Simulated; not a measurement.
# Cr on a Ga site in AlGaN2, part 4 of 4

Aim: make a Cr on a Ga site in a supercell of 16 atoms of AlGaN2, relax it, in the charges +1, 0, -1, and find its formation energy, moment and surroundings.

DFT PBE, scalar-relativistic, plane waves, PAW.

### Step 15. The log goes on: Cr on a Ga site (a), charge -1, atoms relaxed at the host's cell, started again with a moment of 2 muB

Output, continued:

```text
SCF iter   3: F=—  HF=-19942.126393 eV  |F-HF|=—  |Δ(HF+E_count)|=   5.10e-5  Δρ=1.82e-4 (↑1.82e-4 ↓1.80e-4)  dr2=2.44e-4  dr2_m=6.10e-6  M=2.000 μB ∫|m|=2.472 μB  β_m=0.62  ethr=1.24e-6  ⟨swp⟩=2.0  Hψ=257  notcnv=0  defer=21
SCF iter   4: F=—  HF=-19942.126536 eV  |F-HF|=—  |Δ(HF+E_count)|=   1.42e-4  Δρ=1.02e-4 (↑8.34e-5 ↓1.02e-4)  dr2=8.35e-5  dr2_m=7.85e-7  M=2.000 μB ∫|m|=2.472 μB  β_m=0.81  ethr=2.31e-7  ⟨swp⟩=2.0  Hψ=190  notcnv=0  defer=21
SCF iter   5: F=—  HF=-19942.126614 eV  |F-HF|=—  |Δ(HF+E_count)|=   7.85e-5  Δρ=4.59e-5 (↑3.61e-5 ↓4.59e-5)  dr2=1.95e-5  dr2_m=1.63e-7  M=2.000 μB ∫|m|=2.472 μB  β_m=0.80  ethr=7.88e-8  ⟨swp⟩=2.0  Hψ=250  notcnv=0  defer=21
SCF iter   6: F=—  HF=-19942.126609 eV  |F-HF|=—  |Δ(HF+E_count)|=   5.12e-6  Δρ=3.77e-5 (↑3.77e-5 ↓2.01e-5)  dr2=2.95e-6  dr2_m=3.57e-7  M=2.000 μB ∫|m|=2.472 μB  β_m=0.78  ethr=1.84e-8  ⟨swp⟩=2.0  Hψ=246  notcnv=0  defer=21
SCF iter   7: F=—  HF=-19942.126609 eV  |F-HF|=—  |Δ(HF+E_count)|=   1.95e-7  Δρ=1.89e-5 (↑1.89e-5 ↓9.14e-6)  dr2=8.21e-7  dr2_m=6.36e-8  M=2.000 μB ∫|m|=2.472 μB  β_m=0.87  ethr=2.78e-9  ⟨swp⟩=2.0  Hψ=244  notcnv=0  defer=21
SCF iter   8: F=-19942.126606 eV  HF=-19942.126610 eV  |F-HF|=4.24e-6  |Δ(HF+E_count)|=   1.04e-6  Δρ=2.34e-5 (↑2.34e-5 ↓1.95e-5)  dr2=4.41e-6  dr2_m=9.25e-9  M=2.000 μB ∫|m|=2.472 μB  ethr=7.74e-10  ⟨swp⟩=8.0  Hψ=577  notcnv=0
SCF 4 converged in 8 iterations: F = -19942.126606 eV  dr2 = 4.41e-6
relax step   4: F+E_penalty+E_count = -19942.12660578 eV  Δ(F+E_penalty+E_count) = +3.100e-3 eV  max|allowed force component| = 1.853e-1 eV/Å  Δτ_max = 0.0138 Å  (8 SCF iters, dr2 threshold 5.05e-6 eV, rejected (line search))
[... 2 lines left out ...]
spin=Collinear: Resta preconditioning applied to the charge; magnetization (m = ρ↑ − ρ↓) channel mixes plain (no charge-response kernel on spin).
[... 9 lines left out ...]
SCF 5 converged in 10 iterations: F = -19942.132146 eV  dr2 = 1.69e-9
relax step   5: F+E_penalty+E_count = -19942.13214610 eV  Δ(F+E_penalty+E_count) = -2.440e-3 eV  max|allowed force component| = 1.268e-2 eV/Å  Δτ_max = 0.0069 Å  (10 SCF iters, accepted)
SCF converged after 10 iterations
Magnetization: 2.0000 μB (54.0000 up, 52.0000 down)
Absolute magnetization: 2.4660 μB (∫|ρ↑−ρ↓|, with the PAW one-centre terms)
Spin contamination: 0.0393 ħ² per cell (⟨S²⟩ above its minimum at these occupations)
Per-site moments (μB) at R_I (Å): [(0.0038733585406806924, 0.78497471006009), (0.003873358540680607, 0.7849747100600897), (0.003873358540680295, 0.7849747100600899), (0.0038733585406807414, 0.78497471006009), (1.5972181463096515, 0.8015236713146306), (-0.0018637290540485744, 0.8172072761792083), (0.00869866912591933, 0.8021916425515933), (0.008698669125919035, 0.8021916425515933), (-0.022540785560892066, 0.7856119615721929), (0.007550520135570422, 0.7849747100600897), (0.007550520135570471, 0.7849747100600899), (-0.02254078556089204, 0.7856119615721926), (0.007550520135570759, 0.78497471006009), (-0.02254078556089187, 0.7856119615721933), (0.007550520135570657, 0.7849747100600901), (-0.02254078556089179, 0.785611961572193)]
Free energy (F): -19942.132146 eV
Harris-Foulkes:  -19942.132146 eV  (|F-HF|=1.57e-9)
Internal energy: -19942.132146 eV  (E = F + TS)
E sigma→0 (E₀):  -19942.132146 eV
Fermi energy:    10.767529 eV
--- Per-component energies (eV) ---
  E_band       = -220.610322
  E_kinetic    = 1880.249164
  E_local      = -9803.838124  (includes V_loc(G=0)·N_el)
  E_nonlocal   = 1771.547481
  E_hartree    = 4352.312734
  E_xc         = -996.917171
  E_vxc        = -1093.593570  (∫ρ·V_xc dr)
  E_paw        = -10074.362977  (= ΣΔE_a)
  E_vpaw       = -1679.603294  (= ΣTr[D̂ρ^β])
  E_aug_tail   = 0.000919  (compensation charges beyond the density's cutoff)
  E_ewald      = -7071.124173
  E_smearing   = -0.000000  (= −TS)
  E_closure    = -0.000000  (closes the sum)
  E_deformation_potential = -17.335148  (in the stress; not in F)
  Σ components = -19942.132146   (vs F -19942.132146, Δ=0.00e0)
--- Forces (eV/Å), atoms counted from 1 ---
  atom   1  Al    -0.00657235    -0.00657235     0.00000000
  atom   2  Al     0.00657235     0.00657235     0.00000000
  atom   3  Al    -0.00657235     0.00657235    -0.00000000
  atom   4  Al     0.00657235    -0.00657235     0.00000000
  atom   5  Cr    -0.00000000    -0.00000000     0.00000000
  atom   6  Ga     0.00000000    -0.00000000     0.00000000
  atom   7  Ga     0.00000000    -0.00000000    -0.00296670
  atom   8  Ga    -0.00000000    -0.00000000     0.00296670
  atom   9  N     -0.00380609    -0.00000000     0.00383963
  atom  10  N     -0.01267761     0.00000000     0.00319663
  atom  11  N      0.01267761     0.00000000     0.00319663
  atom  12  N      0.00380609    -0.00000000     0.00383963
  atom  13  N      0.00000000     0.01267761    -0.00319663
  atom  14  N     -0.00000000     0.00380609    -0.00383963
  atom  15  N      0.00000000    -0.01267761    -0.00319663
  atom  16  N     -0.00000000    -0.00380609    -0.00383963
  max |Σ_I F_I| component: 3.04e-18 eV/Å
--- Charged-cell corrections in eV (Makov–Payne, q = -1.000 e, ε = [9.624, 9.624, 9.669]) ---
  F (periodic)     = -19942.132146  (uncorrected; the corrections below are reported, never added to it)
  E_corr1          = +0.382650  (monopole, q²α_M/2ε̄L, of the cell on which ε is isotropic)
  F Makov-Payne    = -19941.749496  (F + E_corr1; no measured alignment; for a localised charge, not one spread in a band: unchecked)
  no potential alignment in this run, which stands beside a crystal: run the host's input off dft write-host-input, and read the two finished runs by dft place-levels (neither reads a slab, a wire or a sheet, whose cell leaves a vacuum)
--- Band table (eV) ---
[... 2 lines left out ...]
--- Relaxed structure (5 steps of the walk, 4 accepted, 0 SCFs on fresh bases) ---
  F+E_penalty+E_count = -19942.13214610 eV   max|allowed force component| = 1.268e-2 eV/Å
  atoms:
    - { symbol: Al, position: [0.5225103604347773, 0.5112551802173886, 0.5112551802173886] }
    - { symbol: Al, position: [0.4774896395652228, -0.01125518021738861, -0.01125518021738861] }
    - { symbol: Al, position: [0.0, -0.011255180217388638, 0.5112551802173886] }
    - { symbol: Al, position: [0.0, 0.5112551802173886, -0.011255180217388638] }
    - { symbol: Cr, position: [0.5, 0.5, 4.704059742307972e-18] }
    - { symbol: Ga, position: [0.5, 1.1398937176517794e-19, 0.5] }
    - { symbol: Ga, position: [5.1330898980568806e-20, 0.017218294072518694, 0.01721829407251873] }
    - { symbol: Ga, position: [5.1330898980565556e-20, 0.4827817059274813, 0.4827817059274813] }
    - { symbol: N, position: [0.2709555062560988, 0.3552629754477059, 0.6262184817038048] }
    - { symbol: N, position: [0.23760598111936215, 0.8793250941714044, 0.11693107529076663] }
    - { symbol: N, position: [0.762394018880638, 0.8793250941714044, 0.6417191130520422] }
    - { symbol: N, position: [0.7290444937439012, 0.35526297544770585, 0.08430746919160709] }
    - { symbol: N, position: [0.762394018880638, 0.3830689247092335, 0.6206749058285957] }
    - { symbol: N, position: [0.729044493743901, 0.8737815182961951, 0.14473702455229412] }
    - { symbol: N, position: [0.23760598111936215, 0.8582808869479578, 0.6206749058285956] }
    - { symbol: N, position: [0.2709555062560989, 0.41569253080839297, 0.14473702455229412] }
--- Löwdin populations: 16 sites ---
  site symbol       q [e]    m [muB]
     0     Al      1.9316     0.0016
     1     Al      1.9316     0.0016
     2     Al      1.9316     0.0016
     3     Al      1.9316     0.0016
     4     Cr     13.3316     2.0354
     5     Ga     12.1913    -0.0159
     6     Ga     12.2893     0.0377
     7     Ga     12.2893     0.0377
     8      N      5.8894    -0.0325
     9      N      6.0099     0.0079
    10      N      6.0099     0.0079
    11      N      5.8894    -0.0325
    12      N      6.0099     0.0079
    13      N      5.8894    -0.0325
    14      N      6.0099     0.0079
    15      N      5.8894    -0.0325
  spilling = 0.005424 (of n_electrons = 106.000000)
```

Run time: 5.1 s. Hardware: 4 threads of Arm Neoverse V2, shared host; peak memory 0.45 GiB.

The steps of the relaxation:

```csv
step,energy from step 1 (eV/cell),largest force component (eV/Å)
1,0.0000,0.4851
2,-0.1108,0.2645
3,-0.1359,0.1371
4x,-0.1328,0.1853
5,-0.1384,0.0127
```

Step 1 is the start. 1 step was tried and not accepted (marked x).

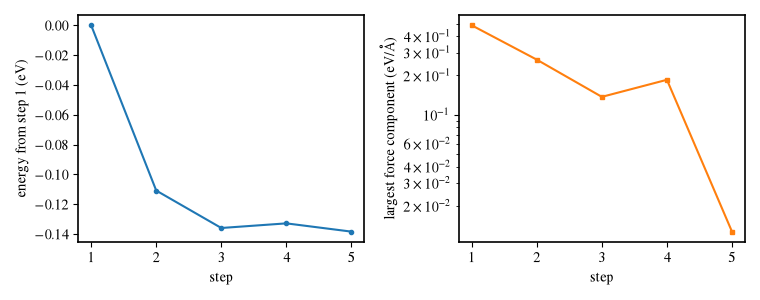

Energy and largest force along the relaxation.

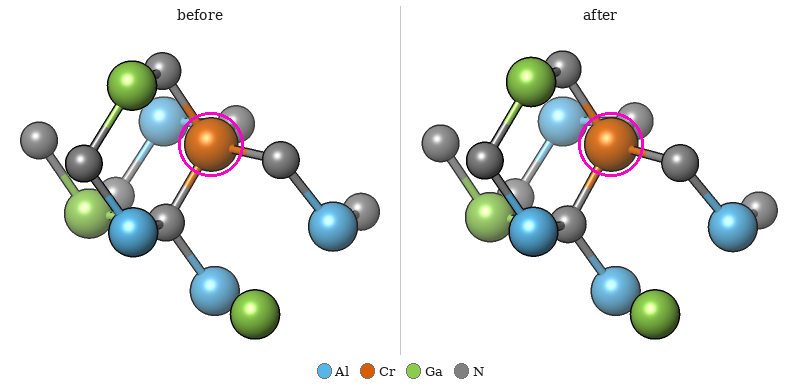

Before and after, at one scale. Each atom of the cell is drawn once, at one copy chosen for all pictures, so bonds across the cell's faces may be missing.

The largest move, 0.09 Å, is shared by several atoms, Ga7 among them.

The cell's moment is 2.00 μB; within the atoms' spheres the largest parts sit on Cr5 (1.60).

This start ends 194 meV below the first, with 2.00 μB against 4.00; the second stands.

### Step 16. Formation energy and levels

| charge | E(defect cell) - E(host) (eV) | image and alignment correction (eV) | over the neutral state, Fermi level at the valence top (eV) | formation energy (eV) | moment over the host's (μB) | largest move (Å) | neighbours |
| --- | --- | --- | --- | --- | --- | --- | --- |
| +1 | 392.510 | 0.479 | -2.146 | -4.20 | 2.00 | 0.09 | 4 N at 1.89 Å |
| 0 | 403.215 | 0.000 | 0.000 | -2.06 | 3.00 | 0.09 | 4 N at 1.93 Å |
| -1 | 414.017 | 0.273 | 2.995 | 0.94 | 2.00 | 0.18 | 4 N at 1.94 Å |

Atoms are taken from and returned to the elements' standard states: Ga -3783.020 eV, Cr -3377.749 eV an atom at this level. Charged cells are corrected for image charges with the static dielectric tensor and aligned with the host's potential at far atoms (dft place-levels); the valence top of the host lies at 8.080 eV on the runs' scale, and no band-filling term is added.

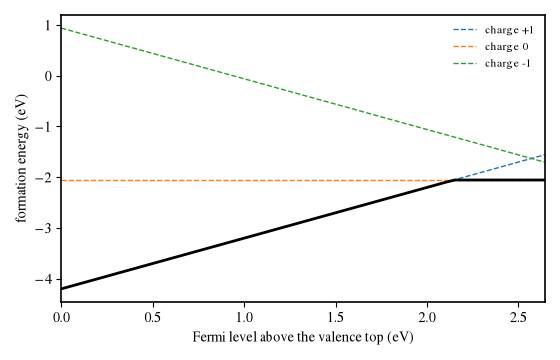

Energy of each charge state across the host's gap; the heavy line is the lowest.

### Step 17. What came out

This closing draws on all 4 parts.

| quantity | value |
| --- | --- |
| formation energy, neutral (Γ alone, not converged) | -2.06 eV |
| moment, neutral (Γ alone) | 3.00 μB |
| nearest atoms after relaxation, one image of each, neutral | 4 N at 1.93 Å |
| level (+1/0) above the valence top | 2.15 eV |
| level (0/-1) above the valence top | 3.00 eV (outside the gap) |

In words: The zone centre alone is far too coarse a mesh for this cell, so these numbers show that error and are not the defect's properties. The neutral defect changes the cell's moment by 3.00 μB. Among the charges computed the stable one is +1 at the valence top, changing to 0 at 2.15 eV, in a gap of 2.65 eV. In charge -1 the extra carrier would gain by moving to a band edge of the host at this level and cell size; a small cell and a semilocal functional both favour that, so a real bound level isn't ruled out. The alignment term, up to 0.11 eV here, is marked as doubtful by the program in a cell of this size. Levels are placed in the host's Kohn-Sham gap, which is usually too small at this level and squeezes them. With 16 host sites the defect feels its images, so energies are good to tenths of an eV at best. A distortion of lower symmetry was not tried.
